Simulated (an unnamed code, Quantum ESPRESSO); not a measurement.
# CaH2O2 (Portlandite): modes at Γ and the response to a field

Wanted: the vibrations of CaH2O2 (Portlandite) at Γ, by two programs.

Method: DFT LDA, scalar-relativistic, plane waves, JTH PAW pseudopotentials, in Quantum ESPRESSO 7.5.

## 1. Starting point

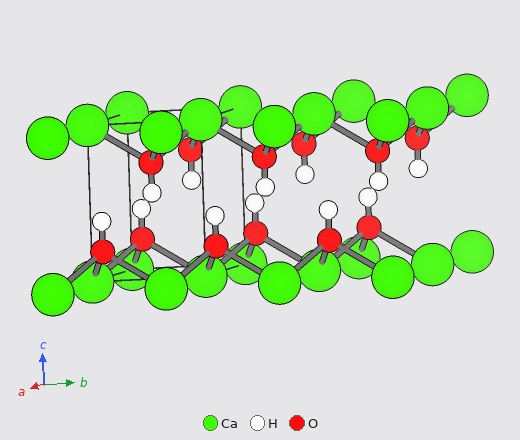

Start, viewed slightly off an axis; calcium green, hydrogen white, oxygen red. 2×3×1 cells are drawn. Bonds to atoms that aren't drawn are left out. Some periodic images of atoms are drawn too.

## 2. A first look

Before anything dear is run, a loose run with smearing shows whether this is a metal and how far the cell is from rest.

Input file probe.in:

```
&CONTROL
  calculation = 'scf'
  prefix      = 'x'
  outdir      = './tmp'
  pseudo_dir  = './pseudo'
  tprnfor     = .true.
  tstress     = .true.
  verbosity   = 'high'
/
&SYSTEM
  ibrav       = 0
  nat         = 5
  ntyp        = 3
  ecutwfc     = 50.0
  ecutrho     = 250.0
  occupations = 'smearing'
  smearing    = 'gaussian'
  degauss     = 0.01
/
&ELECTRONS
  conv_thr         = 1.0d-07
  mixing_beta      = 0.7
  electron_maxstep = 100
/
ATOMIC_SPECIES
 Ca     40.0780  Ca.upf
 H       1.0080  H.upf
 O      15.9990  O.upf
CELL_PARAMETERS angstrom
     3.589000000    0.000000000    0.000000000
    -1.794500000    3.108165170    0.000000000
     0.000000000    0.000000000    4.911000000
ATOMIC_POSITIONS crystal
 Ca     0.000000000   0.000000000   0.000000000
 H      0.333333330   0.666666670   0.571500000
 H      0.666666670   0.333333330   0.428500000
 O      0.333333330   0.666666670   0.765900000
 O      0.666666670   0.333333330   0.234100000
K_POINTS automatic
 6 6 4 0 0 0
```

Command:

```bash
$ OMP_NUM_THREADS=1 mpirun -n 4 pw.x -nk 4 -in probe.in > probe.out
```

What it wrote:

```text
[banners, grids, parts of the stress and lines that vanish by symmetry left out]
Program PWSCF v.7.5
     file Ca.upf: wavefunction(s)  4S 3P 0P 3D 0D renormalized
     file H.upf: wavefunction(s)  1S 0S 0P renormalized
[...]
kinetic-energy cutoff     =      50.0000  Ry
     charge density cutoff     =     250.0000  Ry
     scf convergence threshold =      1.0E-07
[...]
Exchange-correlation= SLA PW NOGX NOGC
                           (   1   4   0   0   0   0   0)
[...]
12 Sym. Ops., with inversion, found
[...]
(     0          1          0      )
                  (     0          0          1      )
[...]
(  0.0000000  1.0000000  0.0000000 )
                  (  0.0000000  0.0000000  1.0000000 )
[...]
(    -1         -1          0      )
                  (     0          0         -1      )
[...]
( -0.8660254 -0.5000000  0.0000000 )
                  (  0.0000000  0.0000000  1.0000000 )
[...]
number of k points=    24  Gaussian smearing, width (Ry)=  0.0100
[...]
End of self-consistent calculation
[...]
the Fermi energy is     3.8798 ev
!    total energy              =    -214.36613852 Ry
[...]
convergence has been achieved in   9 iterations
[...]
atom    1 type  1   force =     0.00000000    0.00000000    0.00000000
     atom    2 type  2   force =     0.00000000    0.00000000   -0.04695067
     atom    3 type  2   force =     0.00000000    0.00000000    0.04695067
     atom    4 type  3   force =     0.00000000    0.00000000    0.05466507
     atom    5 type  3   force =     0.00000000    0.00000000   -0.05466507
[...]
Total force =     0.101908     Total SCF correction =     0.000048
[...]
total   stress  (Ry/bohr**3)                   (kbar)     P=      -27.61
[...]
XML data file, charge density, pseudopotentials, collected wavefunctions

   JOB DONE.
```

Wall time 5.4 s (4 MPI ranks of Arm Neoverse V1, shared host); 21 s of CPU time.

Read from the output:

* volume per atom: 10.96 Å³
* pressure: -2.761 GPa
* gap on the k-mesh: 3.948 eV

A gap of 3.9 eV opens on this mesh, so the crystal is taken as an insulator; the start stands at -2.8 GPa.

## 3. Relaxation

Frequencies change by per cents with a per cent of volume, so the structure is first brought to rest at this level of theory.

Input file relax.in:

```
&CONTROL
  calculation   = 'vc-relax'
  prefix        = 'x'
  outdir        = './tmp'
  pseudo_dir    = './pseudo'
  tprnfor       = .true.
  tstress       = .true.
  forc_conv_thr = 2.0d-05
  etot_conv_thr = 1.0d-07
  nstep         = 40
/
&SYSTEM
  ibrav       = 0
  nat         = 5
  ntyp        = 3
  ecutwfc     = 50.0
  ecutrho     = 250.0
  occupations = 'fixed'
  nbnd        = 14
/
&ELECTRONS
  conv_thr         = 1.0d-11
  mixing_beta      = 0.7
  electron_maxstep = 100
/
&IONS
/
&CELL
  press_conv_thr = 0.1
/
ATOMIC_SPECIES
 Ca     40.0780  Ca.upf
 H       1.0080  H.upf
 O      15.9990  O.upf
CELL_PARAMETERS angstrom
     3.589000000    0.000000000    0.000000000
    -1.794500000    3.108165170    0.000000000
     0.000000000    0.000000000    4.911000000
ATOMIC_POSITIONS crystal
 Ca     0.000000000   0.000000000   0.000000000
 H      0.333333330   0.666666670   0.571500000
 H      0.666666670   0.333333330   0.428500000
 O      0.333333330   0.666666670   0.765900000
 O      0.666666670   0.333333330   0.234100000
K_POINTS automatic
 6 6 4 0 0 0
```

Command:

```bash
$ OMP_NUM_THREADS=1 mpirun -n 4 pw.x -nk 4 -in relax.in > relax.out
```

What it wrote:

```text
[banners, grids, parts of the stress and lines that vanish by symmetry left out]
[banner, memory and clock lines left out]
Program PWSCF v.7.5

[...]
kinetic-energy cutoff     =      50.0000  Ry
     charge density cutoff     =     250.0000  Ry
     scf convergence threshold =      1.0E-11
[...]
energy convergence thresh.=      1.0E-07
     force convergence thresh. =      2.0E-05
     press convergence thresh. =      1.0E-01
     Exchange-correlation= SLA PW NOGX NOGC
                           (   1   4   0   0   0   0   0)
[...]
12 Sym. Ops., with inversion, found
[...]
number of k points=    24
[...]
End of self-consistent calculation
[...]
highest occupied, lowest unoccupied level (ev):     2.5249    6.4732
!    total energy              =    -214.36613853 Ry
[...]
convergence has been achieved in  12 iterations
[...]
atom    1 type  1   force =     0.00000000    0.00000000    0.00000000
     atom    2 type  2   force =     0.00000000    0.00000000   -0.04699140
     atom    3 type  2   force =    -0.00000000   -0.00000000    0.04699140
     atom    4 type  3   force =     0.00000000   -0.00000000    0.05461649
     atom    5 type  3   force =     0.00000000   -0.00000000   -0.05461649
     Total force =     0.101894     Total SCF correction =     0.000001
[...]
total   stress  (Ry/bohr**3)                   (kbar)     P=      -27.81
[...]
number of bfgs steps    =   0
[...]
CELL_PARAMETERS (angstrom)
[...]
ATOMIC_POSITIONS (crystal)
Ca               0.0000000000        0.0000000000        0.0000000000
H                0.3333333300        0.6666666700        0.5664365147
H                0.6666666700        0.3333333300        0.4335634853
O                0.3333333300        0.6666666700        0.7717851156
[...]
New effective cutoffs (rho, wfc):  253.68   50.89
[...]
End of self-consistent calculation
[...]
highest occupied, lowest unoccupied level (ev):     2.6899    6.4810
!    total energy              =    -214.36660539 Ry
[...]
convergence has been achieved in  10 iterations
[...]
atom    1 type  1   force =     0.00000000    0.00000000    0.00000000
     atom    2 type  2   force =    -0.00000000   -0.00000000    0.05212109
     atom    3 type  2   force =     0.00000000    0.00000000   -0.05212109
     atom    4 type  3   force =    -0.00000000    0.00000000   -0.05515406
     atom    5 type  3   force =     0.00000000   -0.00000000    0.05515406
     Total force =     0.107318     Total SCF correction =     0.000003
[...]
total   stress  (Ry/bohr**3)                   (kbar)     P=      -59.33
[...]
number of bfgs steps    =   1
[...]
CELL_PARAMETERS (angstrom)
[...]
ATOMIC_POSITIONS (crystal)
[...]
New effective cutoffs (rho, wfc):  256.28   51.39
[...]
End of self-consistent calculation
[...]
highest occupied, lowest unoccupied level (ev):     2.8301    6.7793
!    total energy              =    -214.37148200 Ry
[...]
convergence has been achieved in   9 iterations
[...]
atom    1 type  1   force =     0.00000000    0.00000000    0.00000000
     atom    2 type  2   force =    -0.00000000   -0.00000000    0.00593126
     atom    3 type  2   force =    -0.00000000   -0.00000000   -0.00593126
     atom    4 type  3   force =     0.00000000    0.00000000   -0.01104129
[...]
total   stress  (Ry/bohr**3)                   (kbar)     P=       -2.50
[...]
number of bfgs steps    =  12
[...]
highest occupied, lowest unoccupied level (ev):     3.6851    8.0571
!    total energy              =    -214.37567029 Ry
[...]
convergence has been achieved in   8 iterations
[...]
Total force =     0.003201     Total SCF correction =     0.000003
[...]
total   stress  (Ry/bohr**3)                   (kbar)     P=       -1.02
[...]
number of bfgs steps    =  13
[...]
highest occupied, lowest unoccupied level (ev):     3.7025    8.0782
!    total energy              =    -214.37567622 Ry
[...]
convergence has been achieved in   7 iterations
[...]
Total force =     0.000740     Total SCF correction =     0.000004
[...]
total   stress  (Ry/bohr**3)                   (kbar)     P=       -0.15
[...]
number of bfgs steps    =  14
[...]
New effective cutoffs (rho, wfc):  281.74   56.91
[...]
highest occupied, lowest unoccupied level (ev):     3.7073    8.0850
!    total energy              =    -214.37567660 Ry
[...]
convergence has been achieved in   9 iterations
[...]
Total force =     0.000048     Total SCF correction =     0.000001
[...]
total   stress  (Ry/bohr**3)                   (kbar)     P=        0.01
[...]
number of bfgs steps    =  15
[...]
CELL_PARAMETERS (angstrom)
[...]
ATOMIC_POSITIONS (crystal)
[...]
New effective cutoffs (rho, wfc):  281.72   56.91
[...]
End of self-consistent calculation
[...]
highest occupied, lowest unoccupied level (ev):     3.7076    8.0855
!    total energy              =    -214.37567661 Ry
[...]
convergence has been achieved in   6 iterations
[...]
atom    3 type  2   force =     0.00000000   -0.00000000    0.00000066
     atom    4 type  3   force =     0.00000000    0.00000000   -0.00000220
     atom    5 type  3   force =     0.00000000    0.00000000    0.00000220
     Total force =     0.000003     Total SCF correction =     0.000001
[...]
total   stress  (Ry/bohr**3)                   (kbar)     P=        0.00
[...]
bfgs converged in  17 scf cycles and  16 bfgs steps
[...]
End of BFGS Geometry Optimization
     Final enthalpy           =    -214.3756766072 Ry
     File ./tmp/x.bfgs deleted, as requested
[...]
CELL_PARAMETERS (angstrom)
[...]
ATOMIC_POSITIONS (crystal)
[...]
O                0.3333333300        0.6666666700        0.7523155035
O                0.6666666700        0.3333333300        0.2476844965
[...]
Final scf calculation at the relaxed structure.
[...]
kinetic-energy cutoff     =      50.0000  Ry
     charge density cutoff     =     250.0000  Ry
     scf convergence threshold =      1.6E-13
[...]
press convergence thresh. =      1.0E-01
     Exchange-correlation= SLA PW NOGX NOGC
                           (   1   4   0   0   0   0   0)
[...]
12 Sym. Ops., with inversion, found
[...]
number of k points=    24
[...]
c_bands:  1 eigenvalues not converged
[...]
End of self-consistent calculation
[...]
highest occupied, lowest unoccupied level (ev):     3.7076    8.0855
!    total energy              =    -214.37449964 Ry
[...]
convergence has been achieved in  16 iterations
[...]
atom    1 type  1   force =    -0.00000000    0.00000000   -0.00000000
     atom    2 type  2   force =    -0.00000000   -0.00000000   -0.00015461
     atom    3 type  2   force =     0.00000000    0.00000000    0.00015461
     atom    4 type  3   force =     0.00000000   -0.00000000    0.00013141
     atom    5 type  3   force =    -0.00000000   -0.00000000   -0.00013141
     Total force =     0.000287     Total SCF correction =     0.000000
[...]
total   stress  (Ry/bohr**3)                   (kbar)     P=        0.95
[...]
XML data file, charge density, pseudopotentials, collected wavefunctions
```

Elapsed: 68 s, on 4 MPI ranks.

Step by step:

| step | energy less that of the first step (eV) | largest force (eV/Å) | pressure (GPa) | volume (Å³) |
| --- | --- | --- | --- | --- |
| 1 | 0.0000 | 1.4042 | -2.78 | 54.78 |
| 2 | -0.0064 | 1.4181 | -5.93 | 54.01 |
| 3 | -0.0727 | 0.2839 | -2.74 | 52.96 |
| 4 | -0.0852 | 0.2737 | -0.57 | 51.84 |
| 5 | -0.0889 | 0.2537 | 0.12 | 51.26 |
| 6 | -0.0938 | 0.1774 | 0.68 | 50.60 |
| 7 | -0.1003 | 0.2402 | 1.02 | 49.94 |
| 8 | -0.1092 | 0.2511 | 1.19 | 49.22 |
| 9 | -0.1195 | 0.1705 | 1.05 | 48.43 |
| 10 | -0.1247 | 0.0513 | 0.47 | 48.19 |
| 11 | -0.1268 | 0.0398 | -0.01 | 48.40 |
| 12 | -0.1284 | 0.1018 | -0.27 | 48.62 |
| 13 | -0.1292 | 0.0984 | -0.25 | 48.65 |
| 14 | -0.1297 | 0.0476 | -0.10 | 48.55 |
| 15 | -0.1298 | 0.0098 | -0.01 | 48.46 |
| 16 | -0.1298 | 0.0008 | 0.00 | 48.44 |
| 17 | -0.1298 | 0.0001 | 0.00 | 48.44 |
| 18 | -0.1138 | 0.0040 | 0.10 | 48.44 |

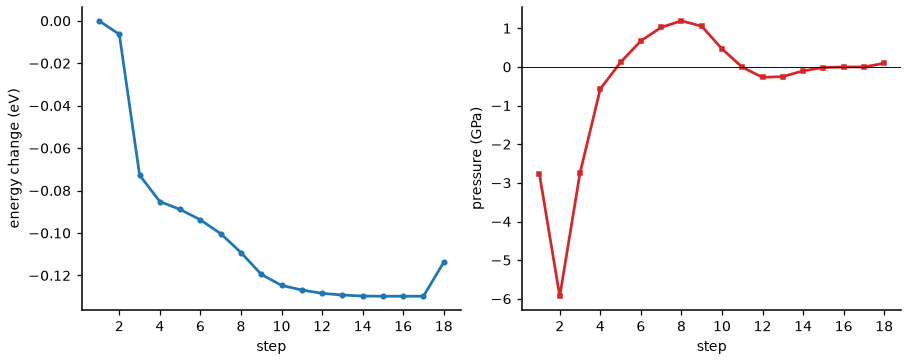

Energy and pressure along the relaxation.

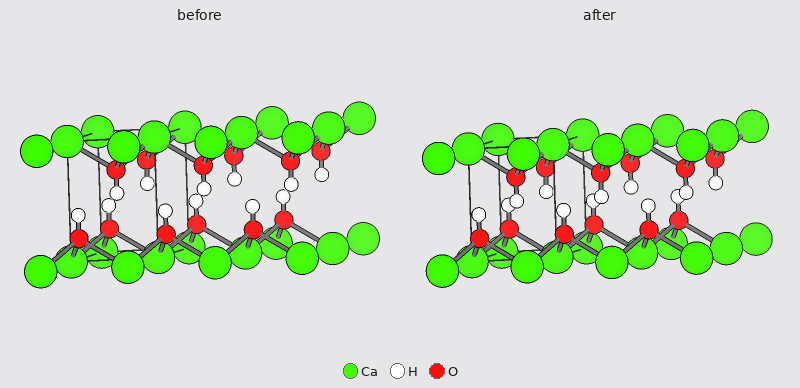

The structure before and after the relaxation, drawn at the same scale. Bonds to atoms that aren't drawn are left out.

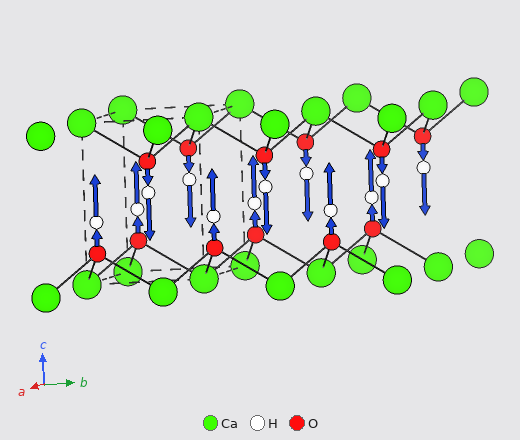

Displacements in the relaxation, exaggerated, measured against the changing cell; the longest in the cell stands for 0.15 Å. Bonds to atoms that aren't drawn are left out. 2×3×1 cells are drawn. Some periodic images of atoms are drawn too.

| conventional cell, symmetrised | before | after | change |
| --- | --- | --- | --- |
| a (Å) | 3.589 | 3.489 | -2.8 % |
| b (Å) | 3.589 | 3.489 | -2.8 % |
| c (Å) | 4.911 | 4.596 | -6.4 % |
| volume (Å³/atom) | 10.96 | 9.69 | -11.6 % |

The atoms that moved most (Å, as changes of fractional coordinates times the final cell):

| atom | dx | dy | dz | length |
| --- | --- | --- | --- | --- |
| H2 | 0.000 | 0.000 | -0.149 | 0.149 |
| H3 | 0.000 | 0.000 | 0.149 | 0.149 |
| O4 | 0.000 | 0.000 | -0.062 | 0.062 |
| O5 | 0.000 | 0.000 | 0.062 | 0.062 |

The last row of the table of steps is pw.x's closing run on a basis chosen anew for the final cell, so its energy can jump.

Read from the output:

```yaml
volume_per_atom: 9.688 Å³
pressure: 0.09467 GPa
gap_on_the_k_mesh: 4.378 eV
```

The volume changes by -11.6 % from the cell with which this run began.

## 4. Ground state

The response is built on this ground state, so it is converged far tighter than an energy would need. With a gap, occupations are fixed, which also allows the response to an electric field.

Input file scf.in:

```
&CONTROL
  calculation = 'scf'
  prefix      = 'x'
  outdir      = './tmp'
  pseudo_dir  = './pseudo'
  tprnfor     = .true.
  tstress     = .true.
/
&SYSTEM
  ibrav       = 0
  nat         = 5
  ntyp        = 3
  ecutwfc     = 50.0
  ecutrho     = 250.0
  occupations = 'fixed'
  nbnd        = 14
/
&ELECTRONS
  conv_thr         = 1.0d-12
  mixing_beta      = 0.7
  electron_maxstep = 100
/
ATOMIC_SPECIES
 Ca     40.0780  Ca.upf
 H       1.0080  H.upf
 O      15.9990  O.upf
CELL_PARAMETERS angstrom
     3.488588382    0.000000000    0.000000000
    -1.744294191    3.021206163    0.000000000
     0.000000000    0.000000000    4.595890132
ATOMIC_POSITIONS crystal
 Ca     0.000000000   0.000000000   0.000000000
 H      0.333333333   0.666666667   0.539108712
 H      0.666666667   0.333333333   0.460891288
 O      0.333333333   0.666666667   0.752315504
 O      0.666666667   0.333333333   0.247684496
K_POINTS automatic
 6 6 4 0 0 0
```

Command:

```bash
$ OMP_NUM_THREADS=1 mpirun -n 4 pw.x -nk 4 -in scf.in > scf.out
```

What it wrote:

```text
[banners, grids, parts of the stress and lines that vanish by symmetry left out]
[banner, memory and clock lines left out]
Program PWSCF v.7.5

[...]
kinetic-energy cutoff     =      50.0000  Ry
     charge density cutoff     =     250.0000  Ry
     scf convergence threshold =      1.0E-12
[...]
Exchange-correlation= SLA PW NOGX NOGC
                           (   1   4   0   0   0   0   0)
[...]
12 Sym. Ops., with inversion, found
[...]
number of k points=    24
[...]
End of self-consistent calculation
[...]
highest occupied, lowest unoccupied level (ev):     3.7076    8.0855
!    total energy              =    -214.37449962 Ry
[...]
convergence has been achieved in  15 iterations
[...]
atom    1 type  1   force =     0.00000000    0.00000000    0.00000000
     atom    2 type  2   force =     0.00000000    0.00000000   -0.00015469
     atom    3 type  2   force =    -0.00000000    0.00000000    0.00015469
     atom    4 type  3   force =     0.00000000    0.00000000    0.00013142
     atom    5 type  3   force =     0.00000000   -0.00000000   -0.00013142
     Total force =     0.000287     Total SCF correction =     0.000000
[...]
total   stress  (Ry/bohr**3)                   (kbar)     P=        0.95
[...]
XML data file, charge density, pseudopotentials, collected wavefunctions
```

Elapsed: 6.8 s, on 4 MPI ranks.

The cell stands at 0.095 GPa, close enough for phonons.

(Part 1 of 4 ends here.)

[Host names and launcher messages were left out of these logs when they were recorded.]

[Logs are printed without paths, hosts, clocks, repeated set-up lines and the standing remarks that a program may print on its own settings, such as how far it seeks lower states.]

[Hosts, paths, dates, database ids (printed as entryN), source tags and the programs' standing remarks are cut or masked in the printed files.]
